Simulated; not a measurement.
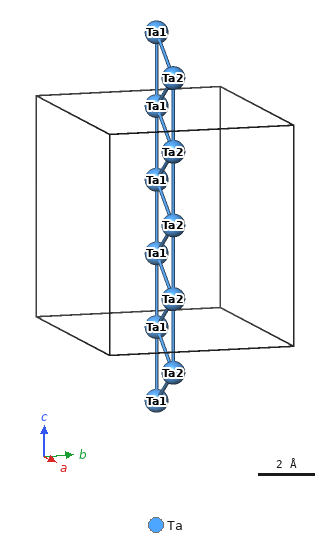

Figure 1. The structure as given in the input (ball-and-stick view of the 3 repeat of the cell, with the vacuum cut short, seen slightly off an axis; bonded neighbours outside the cell are drawn too; atoms are numbered from 1 in the order of the input). Near neighbours in the crystal (not all of them lie inside the picture): Ta has 4 Ta at 2.48 to 2.71 Å.

# Single-point calculation of Ta

The run: single-point calculation of Ta (2 atoms in the cell). Method and program: DFT, r2SCAN, plane waves, PAW, spin-polarised.

The structure derives from an entry of the Crystallography Open Database. Some settings of this run were made unusual or wrong on purpose. Figures and captions count atoms from 1; the log counts them from 0 in places.

Input file
```yaml
crystal:
  lattice:
    - [11.3, 0.0, 0.0]
    - [0.0, 9.3, 0.0]
    - [0.0, 0.0, 2.713483539]
  atoms:
    - { symbol: Ta, position: [0.4079606122, 0.5, 0.0], spin: 1.5 }
    - { symbol: Ta, position: [0.5920393878, 0.5, 0.5], spin: 1.5 }
basis:
  ecutwfc: 500
kpoints:
  mp_grid: { grid: [1, 1, 1] }
hamiltonian:
  xc: r2scan
scf:
  occupations: { method: gaussian, width: 0.05 }
  max_iter: 60
output:
  forces: true
  eigenvalues: true
  stress: true
magnetization:
  spin_polarized: true
```

Run on 2 threads of Intel Xeon @ 2.70GHz, 189 GiB of memory available, shared host.

Launch command:
```bash
dft run input.yaml --threads 2 --pin off --max-ram 5120MiB --backend cpu --events-out ev --progress --plain --runs-dir out
```

The program's output
```
Engine: dft, x86_64-unknown-linux-gnu
Pseudopotentials: kind: paw
Pseudopotential: Ta, paw, valence charge 13, recommended cutoff 500 eV (meta_gga), Ta.paw
Functional definition: r2SCAN
  parameter k0 = 0.174
  parameter k1 = 0.065
  parameter a1 = 4.9479
  exchange = r2scan_x(k0 = k0, k1 = k1, a1 = a1)
  correlation = r2scan_c
Crystal: 2 atoms, lattice volume = 285.160 Å³
Basis set: ecut = 500 eV, 7193 PW (Γ), exchange–correlation on 360×288×80 points (64 copies of the dense FFT grid, shifted against one another)
Bands: 19, of which v1, the nominal top of the filled ones, is band 13 counted from 1 (12 counted from 0)
Symmetry: 8 space group operations
Space group: Pmma (ITA 51), of the structure as read, at distance tolerance 6.6e-5 Å
Magnetic group: BNS 51.289 (UNI 387), of the structure as read, at distance tolerance 6.6e-5 Å
k-points: 1
Non-local potential: Ta, projectors of the file, l = 0: 3, l = 1: 2, l = 2: 2, l = 3: 1
PAW form: soft (Blöchl's): semilocal exchange-correlation on the pseudo side does not see the compensation charge
PAW frozen core: Ta, regenerated for the run's functional (the file was generated under x = pbe(κ = 0.804, μ = 0.2195149727645171), c = pbe(β = 0.06672455060314922))
PAW one-centre angular grid: Ta, 590 points (default); XC on 160 Gauss nodes
Initial density: superposition of atomic densities (neutral atoms: chi_scale 0, normalization atom)
Starting moments: Σ|m| = 3 μB on 2 of 2 sites
Initial wavefunctions: pseudopotential atomic-orbital guess
Functional: x = r2scan, c = r2scan; τ floored in thin density (d = 2e-4 eV/Å³)
SCF iter   1: F=—  HF=-19885.395307 eV  |F-HF|=—  |Δ(HF+E_count)|=         —  Δρ=2.10e-2 (↑2.04e-2 ↓2.10e-2)  dr2=7.92e0  dr2_τ=5.32e-2  dr2_m=2.52e-1  M=2.000 μB ∫|m|=2.053 μB  β_m=0.90  ethr=3.10e-3  ⟨swp⟩=8.5  Hψ=226  notcnv=0
Mixer restart at iter 1: flushing history
preconditioner: auto → Resta (q_TF=auto, 1.830 Å⁻¹)  ε∞=3.0  [insulator: Δε(μ)=0.055 eV  Ē_g=4.916 eV  σ=0.050 eV  W_gap=0.56  n_scr=30 (ndim 8)  ℏωp=7.0 eV  f_vac=0.663  D(μ)=16.72/eV (n_scr^D=172)  ε∞_Penn≈3.0  vacuum switching on, ρ_ref=1.8e-3 e/Å³]
spin=Collinear: Resta preconditioning applied to the charge; magnetization (m = ρ↑ − ρ↓) channel mixes plain (no charge-response kernel on spin).
SCF iter   2: F=—  HF=-19885.289314 eV  |F-HF|=—  |Δ(HF+E_count)|=   1.06e-1  Δρ=1.39e-2 (↑1.17e-2 ↓1.39e-2)  dr2=2.34e0  dr2_τ=1.49e-2  dr2_m=2.86e-2  M=2.000 μB ∫|m|=2.152 μB  β_m=0.56  ethr=3.10e-3  ⟨swp⟩=3.5  Hψ=102  notcnv=0  defer=1  κ⁻¹=1.0e0(r=1)
SCF iter   3: F=—  HF=-19885.432049 eV  |F-HF|=—  |Δ(HF+E_count)|=   1.43e-1  Δρ=7.06e-3 (↑5.64e-3 ↓7.06e-3)  dr2=3.21e-1  dr2_τ=3.33e-3  dr2_m=1.93e-2  M=2.000 μB ∫|m|=2.361 μB  β_m=1.00  ethr=3.10e-3  ⟨swp⟩=3.5  Hψ=90  notcnv=0  defer=1  κ⁻¹=4.2e-2(r=2)
SCF iter   4: F=—  HF=-19885.528858 eV  |F-HF|=—  |Δ(HF+E_count)|=   9.68e-2  Δρ=2.83e-3 (↑2.83e-3 ↓2.70e-3)  dr2=7.99e-2  dr2_τ=6.58e-4  dr2_m=2.64e-3  M=2.000 μB ∫|m|=2.413 μB  β_m=1.00  ethr=1.23e-3  ⟨swp⟩=2.0  Hψ=74  notcnv=0  defer=1  κ⁻¹=1.8e-2(r=3)
SCF iter   5: F=—  HF=-19886.896113 eV  |F-HF|=—  |Δ(HF+E_count)|=         —  Δρ=2.01e-2 (↑2.01e-2 ↓1.75e-3)  dr2=9.59e-1  dr2_τ=1.83e-2  dr2_m=2.43e-1  M=2.000 μB ∫|m|=2.242 μB  β_m=1.00  ethr=3.07e-4  ⟨swp⟩=4.0  Hψ=73  notcnv=0  defer=1  κ⁻¹=1.8e-2(r=3)
SCF iter   6: F=—  HF=-19886.232200 eV  |F-HF|=—  |Δ(HF+E_count)|=   6.64e-1  Δρ=2.57e-3 (↑2.57e-3 ↓1.67e-3)  dr2=3.55e-2  dr2_τ=6.79e-4  dr2_m=5.81e-3  M=2.000 μB ∫|m|=2.192 μB  β_m=1.00  ethr=1.92e-4  ⟨swp⟩=5.0  Hψ=122  notcnv=0  defer=1  κ⁻¹=1.8e-2(r=3)
SCF iter   7: F=—  HF=-19886.245380 eV  |F-HF|=—  |Δ(HF+E_count)|=   1.32e-2  Δρ=1.47e-3 (↑1.47e-3 ↓1.13e-3)  dr2=1.69e-2  dr2_τ=1.73e-4  dr2_m=7.76e-4  M=2.000 μB ∫|m|=2.196 μB  β_m=1.00  ethr=1.37e-4  ⟨swp⟩=2.5  Hψ=75  notcnv=0  defer=2  κ⁻¹=1.2e-3(r=4)
SCF iter   8: F=—  HF=-19886.253299 eV  |F-HF|=—  |Δ(HF+E_count)|=   7.92e-3  Δρ=7.51e-4 (↑6.02e-4 ↓7.51e-4)  dr2=4.25e-3  dr2_τ=5.32e-5  dr2_m=1.16e-4  M=2.000 μB ∫|m|=2.199 μB  β_m=1.00  ethr=6.52e-5  ⟨swp⟩=3.5  Hψ=86  notcnv=0  defer=2  κ⁻¹=2.3e-4(r=5)
SCF iter   9: F=—  HF=-19886.260245 eV  |F-HF|=—  |Δ(HF+E_count)|=   6.95e-3  Δρ=2.39e-4 (↑1.71e-4 ↓2.39e-4)  dr2=5.23e-4  dr2_τ=4.02e-6  dr2_m=2.44e-5  M=2.000 μB ∫|m|=2.193 μB  β_m=1.00  ethr=1.63e-5  ⟨swp⟩=3.0  Hψ=71  notcnv=0  defer=2  κ⁻¹=7.2e-5(r=6)
SCF iter  10: F=—  HF=-19886.261600 eV  |F-HF|=—  |Δ(HF+E_count)|=   1.36e-3  Δρ=9.18e-5 (↑8.47e-5 ↓9.18e-5)  dr2=9.25e-5  dr2_τ=6.89e-7  dr2_m=1.27e-6  M=2.000 μB ∫|m|=2.191 μB  β_m=1.00  ethr=2.01e-6  ⟨swp⟩=3.5  Hψ=86  notcnv=0  defer=2  κ⁻¹=1.1e-5(r=7)
SCF iter  11: F=—  HF=-19886.261714 eV  |F-HF|=—  |Δ(HF+E_count)|=   1.14e-4  Δρ=5.00e-5 (↑5.00e-5 ↓4.59e-5)  dr2=2.49e-5  dr2_τ=2.04e-7  dr2_m=3.97e-7  M=2.000 μB ∫|m|=2.192 μB  β_m=1.00  ethr=3.56e-7  ⟨swp⟩=3.0  Hψ=59  notcnv=0  defer=2  κ⁻¹=1.7e-6(r=8)
SCF iter  12: F=—  HF=-19886.261791 eV  |F-HF|=—  |Δ(HF+E_count)|=   7.66e-5  Δρ=2.27e-5 (↑2.27e-5 ↓1.81e-5)  dr2=3.58e-6  dr2_τ=4.94e-8  dr2_m=2.20e-7  M=2.000 μB ∫|m|=2.192 μB  β_m=1.00  ethr=9.58e-8  ⟨swp⟩=3.5  Hψ=69  notcnv=0  defer=2  κ⁻¹=7.0e-7(r=8)
SCF iter  13: F=—  HF=-19886.261808 eV  |F-HF|=—  |Δ(HF+E_count)|=   1.68e-5  Δρ=1.17e-5 (↑1.13e-5 ↓1.17e-5)  dr2=1.17e-6  dr2_τ=1.60e-8  dr2_m=1.63e-8  M=2.000 μB ∫|m|=2.192 μB  β_m=1.00  ethr=1.38e-8  ⟨swp⟩=3.0  Hψ=58  notcnv=0  defer=2  κ⁻¹=2.0e-6(r=8)
SCF iter  14: F=—  HF=-19886.261815 eV  |F-HF|=—  |Δ(HF+E_count)|=   7.56e-6  Δρ=7.03e-6 (↑6.16e-6 ↓7.03e-6)  dr2=3.60e-7  dr2_τ=5.35e-9  dr2_m=6.61e-9  M=2.000 μB ∫|m|=2.191 μB  β_m=1.00  ethr=4.51e-9  ⟨swp⟩=3.5  Hψ=66  notcnv=0  defer=2  κ⁻¹=7.3e-6(r=8)
SCF iter  15: F=—  HF=-19886.261822 eV  |F-HF|=—  |Δ(HF+E_count)|=   6.30e-6  Δρ=2.73e-6 (↑2.10e-6 ↓2.73e-6)  dr2=4.17e-8  dr2_τ=6.53e-10  dr2_m=3.54e-9  M=2.000 μB ∫|m|=2.191 μB  β_m=1.00  ethr=1.38e-9  ⟨swp⟩=3.5  Hψ=72  notcnv=0  defer=2  κ⁻¹=1.1e-6(r=8)
SCF iter  16: F=-19886.261822 eV  HF=-19886.261822 eV  |F-HF|=1.71e-8  |Δ(HF+E_count)|=   3.63e-7  Δρ=1.07e-6 (↑1.07e-6 ↓1.01e-6)  dr2=1.09e-8  dr2_τ=9.71e-11  dr2_m=2.37e-10  M=2.000 μB ∫|m|=2.191 μB  ethr=1.61e-10  ⟨swp⟩=12.0  Hψ=246  notcnv=0
SCF 1 converged in 16 iterations: F = -19886.261822 eV  dr2 = 1.09e-8
  greatest PAW one-centre occupation: 1.001 electrons in one spin orbital (limit 2), on the Ta atom at site 0 (counted from 0), in its partial waves of l = 1
```

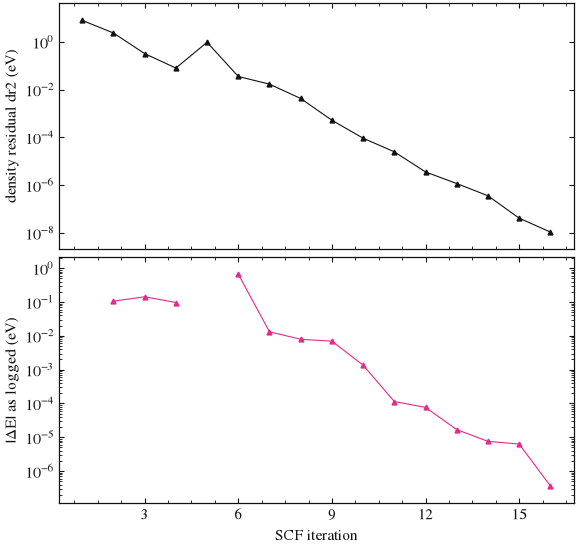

Figure 2. Convergence of the self-consistent field: density residual dr2 and size of the energy change against the SCF iteration. The residual comes down, with one marked jump up, by a factor of about 10, at step 5.

```
this state was not tested for a lower state beside it, because the mixer in use, unlike msr1, does not test its closes by its own steps (another_mixer; see scf.mixing.algorithm and scf.lower_state_search)
SCF converged after 16 iterations
Magnetization: 2.0000 μB (14.0000 up, 12.0000 down)
Absolute magnetization: 2.1976 μB (∫|ρ↑−ρ↓|, with the PAW one-centre terms)
Spin contamination: 0.0260 ħ² per cell (⟨S²⟩ above its minimum at these occupations)
Per-site moments (μB) at R_I (Å): [(0.36945829047779627, 1.0244230766766804), (0.3694582904777963, 1.0244230766766804)]
Free energy (F): -19886.261822 eV
Harris-Foulkes:  -19886.261822 eV  (|F-HF|=1.71e-8)
Internal energy: -19886.261822 eV  (E = F + TS)
E sigma→0 (E₀):  -19886.261822 eV
Fermi energy:    -1.776375 eV
--- Per-component energies (eV) ---
  E_band       = -786.895057
  E_kinetic    = 720.665726
  E_local      = -6798.064336  (includes V_loc(G=0)·N_el)
  E_nonlocal   = 34.834192
  E_hartree    = 2954.560243
  E_xc         = -404.587348
  E_vxc        = -437.651683  (∫ρ·V_xc dr)
  E_paw        = -16845.153386  (= ΣΔE_a)
  E_vpaw       = -238.039475  (= ΣTr[D̂ρ^β])
  E_aug_tail   = 0.000171  (compensation charges beyond the density's cutoff)
  E_vtau       = 22.243652  (kinetic-family band-sum trace: ∫τ·v_τ [+ j·A + Jᵃ·Aᵃ] dr)
  E_ewald      = 452.995475
  E_core_change = -1.512561  (= ΣΔE_core)
  E_smearing   = -0.000000  (= −TS)
  E_closure    = 0.000000  (closes the sum)
  Σ components = -19886.261822   (vs F -19886.261822, Δ=0.00e0)
--- Forces (eV/Å), atoms counted from 1 ---
  atom   1  Ta    -4.50403837     0.00000000     0.00000000
  atom   2  Ta     4.50403837     0.00000000     0.00000000
  max |Σ_I F_I| component: 0.00e0 eV/Å
--- Stress (GPa, compression-positive) ---
        5.283938       0.000000       0.000000
        0.000000      -0.050129       0.000000
        0.000000       0.000000      -3.213665
  P = ⅓ Tr σ = 0.6734 GPa (6.734 kbar)
--- Band table (eV) ---
  k-point 0 ↑: bands = ["-72.2190", "-71.9368", "-39.2678", "-38.0711", "-37.7337", "-37.5379", "-37.4157", "-36.8544", "-7.3730", "-6.8896", "-4.0981", "-3.3036", "-2.9631", "-2.3342", "-1.0188", "-0.8081", "-0.6536", "-0.6272", "0.6459"]
  k-point 0 ↓: bands = ["-71.9956", "-71.7198", "-38.7256", "-37.9484", "-37.6057", "-37.0963", "-37.0000", "-36.5330", "-6.9261", "-6.3027", "-3.9725", "-3.0713", "-1.2185", "-0.6124", "-0.4601", "0.0014", "0.0277", "0.2468", "1.4660"]
```

What the run reported

- outcome: converged
- electrons treated: 26
- free energy: −19886.2618 eV
- Fermi energy: −1.776 eV
- gap on the k-point mesh: 1.12 eV
- net moment of the cell: 2.00 μB
- integrated absolute moment: 2.20 μB
- largest force (length of the vector): 4.504 eV/Å
- wall time: 14 s (CPU time 27 s)
- peak memory: 1 GiB

Diagnosis

This input holds a deliberate fault: one k-point for a small cell (`kpoints.mp_grid.grid`). One point cannot sample the zone of a small cell. The run converged all the same; its numbers are those of the faulty input and shouldn't be used. The program warns: the state was not tested for a lower one.
